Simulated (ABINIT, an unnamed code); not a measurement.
# A GW run on GeSe (Pnma) in ABINIT, with inputs changed

What do changed inputs do to GW on GeSe (Pnma)?

Method: PBE and many-body steps on it, plane waves, in ABINIT 10.8.3.

The database entry behind the starting cell differs from later determinations by our own check (about 0.3 % short), so it need not match the best structure at ambient conditions.

**1. Starting point**

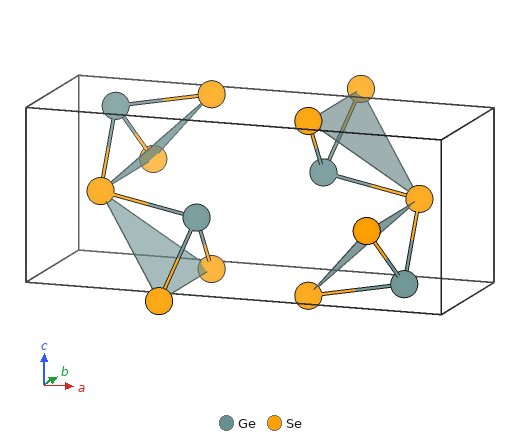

Start, viewed slightly off an axis; germanium teal, selenium orange. Some periodic images of atoms are drawn too.

Coordinates:

```cif
data_structure
_symmetry_space_group_name_H-M 'P 1'
_symmetry_Int_Tables_number 1
_cell_length_a 10.7900
_cell_length_b 3.8200
_cell_length_c 4.3800
_cell_angle_alpha 90.000
_cell_angle_beta 90.000
_cell_angle_gamma 90.000
_cell_volume 180.53
loop_
_atom_site_label
_atom_site_type_symbol
_atom_site_fract_x
_atom_site_fract_y
_atom_site_fract_z
_atom_site_occupancy
Ge1 Ge 0.12100 0.75000 0.89400 1
Ge2 Ge 0.62100 0.75000 0.60600 1
Ge3 Ge 0.37900 0.25000 0.39400 1
Ge4 Ge 0.87900 0.25000 0.10600 1
Se5 Se 0.85200 0.75000 0.49700 1
Se6 Se 0.35200 0.75000 0.00300 1
Se7 Se 0.64800 0.25000 0.99700 1
Se8 Se 0.14800 0.25000 0.50300 1
```

The cell and positions come from the Crystallography Open Database and are kept as given unless a step says otherwise.

**2. Screening, 1×4×4 mesh, 138 bands, screening to 98 eV**

This step: ABINIT 10.8.3; RPA screening on PBE, plane waves, norm-conserving pseudopotentials.

The RPA dielectric matrix is built and inverted for each q.

Input file run.abi:

```
acell 3*1.0 Angstrom
rprim 
  10.790000000000 0.000000000000 0.000000000000
  0.000000000000 3.820000000000 0.000000000000
  0.000000000000 0.000000000000 4.380000000000
ntypat 2
znucl 32 34
natom 8
typat 1 1 1 1 2 2 2 2
xred 
  0.121000000000 0.750000000000 0.894000000000
  0.621000000000 0.750000000000 0.606000000000
  0.379000000000 0.250000000000 0.394000000000
  0.879000000000 0.250000000000 0.106000000000
  0.852000000000 0.750000000000 0.497000000000
  0.352000000000 0.750000000000 0.003000000000
  0.648000000000 0.250000000000 0.997000000000
  0.148000000000 0.250000000000 0.503000000000
pp_dirpath "pseudos"
pseudos "Ge.upf, Se.upf"
ecut 56
ngkpt 1 4 4
nshiftk 1
shiftk 0 0 0
kptopt 1
chksymbreak 0
istwfk *1
occopt 1
irdwfk 1
optdriver 3
nband 138
ecuteps 3.6
inclvkb 2
awtr 1
symchi 1
indata_prefix "in"
outdata_prefix "out"
tmpdata_prefix "tmp"
```

Started as:

```console
> OMP_NUM_THREADS=1 mpirun -n 4 abinit run.abi > log
```

Log:

```text
.Version 10.8.3 of ABINIT. v10.8.2 released Aug 2026.

 Symmetries : space group Pn m a (# 62); Bravais oP (primitive ortho.)
[... echo of the input left out ...]
== DATASET  1 ==================================================================
-   mpi_nproc: 4, omp_nthreads: 1 (-1 if OMP is not activated)

--- !DatasetInfo
iteration_state: {dtset: 1, }
dimensions: {natom: 8, nkpt: 9, mband: 138, nsppol: 1, nspinor: 1, nspden: 1, mpw: 24448, }
cutoff_energies: {ecut:  56.0, pawecutdg:  -1.0, }
electrons: {nelect:   1.84000000E+02, charge:   0.00000000E+00, occopt:   1.00000000E+00, tsmear:   1.00000000E-02, }

 SCREENING: Calculation of the susceptibility and dielectric matrices

 Based on a program developped by R.W. Godby, V. Olevano, G. Onida, and L. Reining.
 Incorporated in ABINIT by V. Olevano, G.-M. Rignanese, and M. Torrent.
.Using double precision arithmetic ; gwpc =  8

[... cell and pseudopotentials left out ...]
--------------------------------------------------------------------------------

 ==== K-mesh for the wavefunctions ====
 Number of points in the irreducible wedge :     9
[... list of points left out ...]
 Together with  8 symmetry operations and time-reversal symmetry
 yields    16 points in the full Brillouin Zone.

 ==== Q-mesh for the screening function ====
 Number of points in the irreducible wedge :     9
[... list of points left out ...]
 Together with  8 symmetry operations and time-reversal symmetry
 yields    16 points in the full Brillouin Zone.

 setmesh: FFT mesh size selected  =    90x   32x   36
          total number of points  =       103680

 vcoul_init : cutoff-mode = AUXILIARY_FUNCTION
 q-points for optical limit:   1
     1)      0.000010    0.000020    0.000030

- screening: taking advantage of time-reversal symmetry
- Maximum band index for partially occupied states nbvw = 92
- Remaining bands to be divided among processors   nbcw = 46
- Number of bands treated by each node ~11

 Number of electrons calculated from density =  184.0000; Expected =  184.0000
 average of density, n =  0.151030
 r_s =    1.1649
 omega_plasma =   37.4875 [eV]

 calculating chi0 at frequencies [eV] :
  1    0.000000E+00    0.000000E+00
  2    0.000000E+00    3.748752E+01

--------------------------------------------------------------------------------
  q-point number  1        q = ( 0.000000, 0.000000, 0.000000) [r.l.u.]
--------------------------------------------------------------------------------
[... chi0 elements left out ...]
 For q-point:  0.000010 0.000020 0.000030
  dielectric constant =  13.9692
  dielectric constant without local fields =  16.1850

  Average fulfillment of the sum rule on Im[epsilon] for q-point    1 :     16.02  [%]
[... wings left out ...]
  q-point number  2        q = ( 0.000000, 0.250000, 0.000000) [r.l.u.]
--------------------------------------------------------------------------------
[... chi0 elements left out ...]
  Average fulfillment of the sum rule on Im[epsilon] for q-point    2 :     17.65  [%]

 [... 7 further q-points ...]
```

Wall time 6.5 min (4 MPI ranks of Arm Neoverse V2, shared host); peak memory 8.4 GiB; 26 min of CPU time.

Numbers from this step:

```
ε∞ with local fields, on this mesh, along the program's q direction : 13.97
the same without local fields                                       : 16.18
plasma frequency                                                    : 37.49 eV
plane waves in the screening matrix                                 : 397
```

Local fields lower ε∞ by 14 %. On a Γ-centred mesh this coarse the value itself is usually too large, while a short band sum pulls it down.

**3. Base**

The self-energy is evaluated for the states that the input lists, and the levels follow from it, in one-shot runs by the linearised quasiparticle equation.

This step: G0W0 on PBE, plane waves, norm-conserving pseudopotentials.

run.abi, as its differences from that of step 2:

```diff
@@ -29,8 +29,15 @@
 irdwfk 1
-optdriver 3
+optdriver 4
 nband 138
+gwcalctyp 0
+ecutsigx 56
+symsigma 1
+nkptgw 1
+kptgw 
+  0.0000000000 0.0000000000 0.0000000000
+bdgw 
+  91 94
 ecuteps 3.6
-inclvkb 2
-awtr 1
-symchi 1
+irdscr 1
+ppmodel 1
 indata_prefix "in"
```

Log:

```text
.Version 10.8.3 of ABINIT. v10.8.2 released Aug 2026.

 Symmetries : space group Pn m a (# 62); Bravais oP (primitive ortho.)
[... echo of the input left out ...]
== DATASET  1 ==================================================================
-   mpi_nproc: 4, omp_nthreads: 1 (-1 if OMP is not activated)

--- !DatasetInfo
iteration_state: {dtset: 1, }
dimensions: {natom: 8, nkpt: 9, mband: 138, nsppol: 1, nspinor: 1, nspden: 1, mpw: 24448, }
cutoff_energies: {ecut:  56.0, pawecutdg:  -1.0, }
electrons: {nelect:   1.84000000E+02, charge:   0.00000000E+00, occopt:   1.00000000E+00, tsmear:   1.00000000E-02, }

 SIGMA: Calculation of the GW corrections

 Based on a program developped by R.W. Godby, V. Olevano, G. Onida, and L. Reining.
 Incorporated in ABINIT by V. Olevano, G.-M. Rignanese, and M. Torrent.
.Using double precision arithmetic ; gwpc =  8

[... cell and pseudopotentials left out ...]
--------------------------------------------------------------------------------

 ==== K-mesh for the wavefunctions ====
 Number of points in the irreducible wedge :     9
[... list of points left out ...]
 Together with  8 symmetry operations and time-reversal symmetry
 yields    16 points in the full Brillouin Zone.

 ==== Q-mesh for screening function ====
 Number of points in the irreducible wedge :     9
[... list of points left out ...]
 Together with  8 symmetry operations and time-reversal symmetry
 yields    16 points in the full Brillouin Zone.

 vcoul_init : cutoff-mode = AUXILIARY_FUNCTION
 q-points for optical limit:   1
     1)      0.000010    0.000020    0.000030
 setmesh: FFT mesh size selected  =   144x   50x   60
          total number of points  =       432000

 Number of electrons calculated from density =  184.0000; Expected =  184.0000
 average of density, n =  0.151030
 r_s =    1.1649
 omega_plasma =   37.4875 [eV]

 === KS Band Gaps ===
  >>>> For spin  1
   Minimum direct gap =   0.7378 [eV], located at k-point      :   0.0000  0.0000  0.0000
   Fundamental gap    =   0.7378 [eV], Top of valence bands at :   0.0000  0.0000  0.0000
                                       Bottom of conduction at :   0.0000  0.0000  0.0000
 SIGMA fundamental parameters:
 PLASMON POLE MODEL  1
 number of plane-waves for SigmaX                24355
 number of plane-waves for SigmaC and W            397
 number of plane-waves for wavefunctions         24355
 number of bands                                   138
 number of independent spin polarizations            1
 number of spinorial components                      1
 number of k-points in IBZ                           9
 number of q-points in IBZ                           9
 number of symmetry operations                       8
 number of k-points in BZ                           16
 number of q-points in BZ                           16
 number of frequencies for dSigma/dE                 9
 frequency step for dSigma/dE [eV]                0.25
 number of omega for Sigma on real axis              0
 max omega for Sigma on real axis  [eV]           0.00
 zcut for avoiding poles [eV]                     0.10

 EPSILON^-1 parameters (SCR file):
 dimension of the eps^-1 matrix on file            397
 dimension of the eps^-1 matrix used               397
 number of plane-waves for wavefunctions         24355
 number of bands                                   138
 number of q-points in IBZ                           9
 number of frequencies                               2
 number of real frequencies                          1
 number of imag frequencies                          1

 matrix elements of self-energy operator (all in [eV])

 Perturbative Calculation

--- !SelfEnergy_ee
iteration_state: {dtset: 1, }
kpoint     : [   0.000,    0.000,    0.000, ]
spin       : 1
KS_gap     :    0.738
QP_gap     :    1.078
Delta_QP_KS:    0.341
data: !SigmaeeData |
     Band     E0 <VxcDFT>   SigX SigC(E0)      Z dSigC/dE  Sig(E)    E-E0       E
       91   5.337 -13.588 -15.521   2.463   0.787  -0.270 -13.171   0.418   5.754
       92   6.069 -14.202 -15.764   2.264   0.791  -0.264 -13.646   0.556   6.625
       93   6.807 -11.481  -7.562  -2.797   0.799  -0.252 -10.584   0.897   7.703
       94   8.824 -11.341  -7.325  -2.829   0.805  -0.243 -10.385   0.956   9.780

== END DATASET(S) ==============================================================
================================================================================

 -outvars: echo values of variables after computation  --------
           etotal      0.0000000000E+00
            nband         138
             nkpt           9
          spgroup          62
 [... the other variables as echoed above ...]

 Calculation completed.
```

Run time: 19 s. Hardware: 4 MPI ranks; peak memory 7 GiB; 77 s of CPU time.

This step gave:

```yaml
g0w0_gap_on_the_points_computed: 1.078 eV
starting_gap_on_the_mesh: 0.7380 eV
k_of_the_valence_top: 0, 0, 0
k_of_the_conduction_bottom: 0, 0, 0
z_at_the_valence_top: 0.791
z_at_the_conduction_bottom: 0.799
least_direct_g0w0_gap_on_the_computed_points: 1.078 eV
```

The gap on the mesh goes from 0.74 eV to 1.08 eV, a correction of +0.34 eV.

**4. Smaller part of the screening matrix**

run.abi, as its differences from that of step 3:

```diff
@@ -39,3 +39,3 @@
   91 94
-ecuteps 3.6
+ecuteps 1.8
 irdscr 1
```

Log:

```text
.Version 10.8.3 of ABINIT. v10.8.2 released Aug 2026.

 Symmetries : space group Pn m a (# 62); Bravais oP (primitive ortho.)
[... echo of the input left out ...]
== DATASET  1 ==================================================================
-   mpi_nproc: 4, omp_nthreads: 1 (-1 if OMP is not activated)

--- !DatasetInfo
iteration_state: {dtset: 1, }
dimensions: {natom: 8, nkpt: 9, mband: 138, nsppol: 1, nspinor: 1, nspden: 1, mpw: 24448, }
cutoff_energies: {ecut:  56.0, pawecutdg:  -1.0, }
electrons: {nelect:   1.84000000E+02, charge:   0.00000000E+00, occopt:   1.00000000E+00, tsmear:   1.00000000E-02, }

 SIGMA: Calculation of the GW corrections

 Based on a program developped by R.W. Godby, V. Olevano, G. Onida, and L. Reining.
 Incorporated in ABINIT by V. Olevano, G.-M. Rignanese, and M. Torrent.
.Using double precision arithmetic ; gwpc =  8

[... cell and pseudopotentials left out ...]
--------------------------------------------------------------------------------

 ==== K-mesh for the wavefunctions ====
 Number of points in the irreducible wedge :     9
[... list of points left out ...]
 Together with  8 symmetry operations and time-reversal symmetry
 yields    16 points in the full Brillouin Zone.

 ==== Q-mesh for screening function ====
 Number of points in the irreducible wedge :     9
[... list of points left out ...]
 Together with  8 symmetry operations and time-reversal symmetry
 yields    16 points in the full Brillouin Zone.

 vcoul_init : cutoff-mode = AUXILIARY_FUNCTION
 q-points for optical limit:   1
     1)      0.000010    0.000020    0.000030
 setmesh: FFT mesh size selected  =   144x   50x   60
          total number of points  =       432000

 Number of electrons calculated from density =  184.0000; Expected =  184.0000
[...]
number of k-points in IBZ                           9
 number of q-points in IBZ                           9
 number of symmetry operations                       8
 number of k-points in BZ                           16
 number of q-points in BZ                           16
 number of frequencies for dSigma/dE                 9
 frequency step for dSigma/dE [eV]                0.25
 number of omega for Sigma on real axis              0
 max omega for Sigma on real axis  [eV]           0.00
 zcut for avoiding poles [eV]                     0.10

 EPSILON^-1 parameters (SCR file):
 dimension of the eps^-1 matrix on file            397
 dimension of the eps^-1 matrix used               137
 number of plane-waves for wavefunctions         24355
 number of bands                                   138
 number of q-points in IBZ                           9
 number of frequencies                               2
 number of real frequencies                          1
 number of imag frequencies                          1

 matrix elements of self-energy operator (all in [eV])

 Perturbative Calculation

--- !SelfEnergy_ee
iteration_state: {dtset: 1, }
kpoint     : [   0.000,    0.000,    0.000, ]
spin       : 1
KS_gap     :    0.738
QP_gap     :    1.050
Delta_QP_KS:    0.312
data: !SigmaeeData |
     Band     E0 <VxcDFT>   SigX SigC(E0)      Z dSigC/dE  Sig(E)    E-E0       E
       91   5.337 -13.588 -15.521   2.462   0.792  -0.263 -13.169   0.419   5.756
       92   6.069 -14.202 -15.764   2.276   0.795  -0.257 -13.633   0.569   6.637
       93   6.807 -11.481  -7.562  -2.820   0.801  -0.248 -10.600   0.881   7.687
       94   8.824 -11.341  -7.325  -2.858   0.807  -0.239 -10.406   0.935   9.759

== END DATASET(S) ==============================================================
================================================================================

 -outvars: echo values of variables after computation  --------
           etotal      0.0000000000E+00
            nband         138
             nkpt           9
          spgroup          62
 [... the other variables as echoed above ...]

 Calculation completed.
```

Run time: 13 s. Hardware: 4 MPI ranks; peak memory 6.8 GiB.

Numbers from this step:

| Property | Result |
| --- | --- |
| G0W0 gap on the points computed | 1.050 eV |
| starting gap on the mesh | 0.7380 eV |
| k of the valence top | 0, 0, 0 |
| k of the conduction bottom | 0, 0, 0 |
| Z at the valence top | 0.795 |
| Z at the conduction bottom | 0.801 |
| least direct G0W0 gap on the computed points | 1.050 eV |

(Continued in part 2 of 2.)

[Paths, hosts, dates, memory and timing lines, banners, echoed tables and standing remarks are left out of the program output.]

[Logs are printed without paths, hosts, clocks, repeated set-up lines and the standing remarks that a program may print on its own settings, such as how far it seeks lower states.]

[Runs of the session that timed out or met a known fault of the program may be left out.]

[Hosts, paths, dates, database ids (printed as entryN), source tags and the programs' standing remarks are cut or masked in the printed files.]

[G0W0 gaps are taken among the corrected bands and points alone; a level outside them can change the order at an edge.]

[Where the unnamed code stands beside ABINIT at settings called matched, ABINIT's density can come from a denser mesh and the files from another edition; pairs whose starting gaps differed by over 0.03 eV were left out, so agreement reads better than it is.]
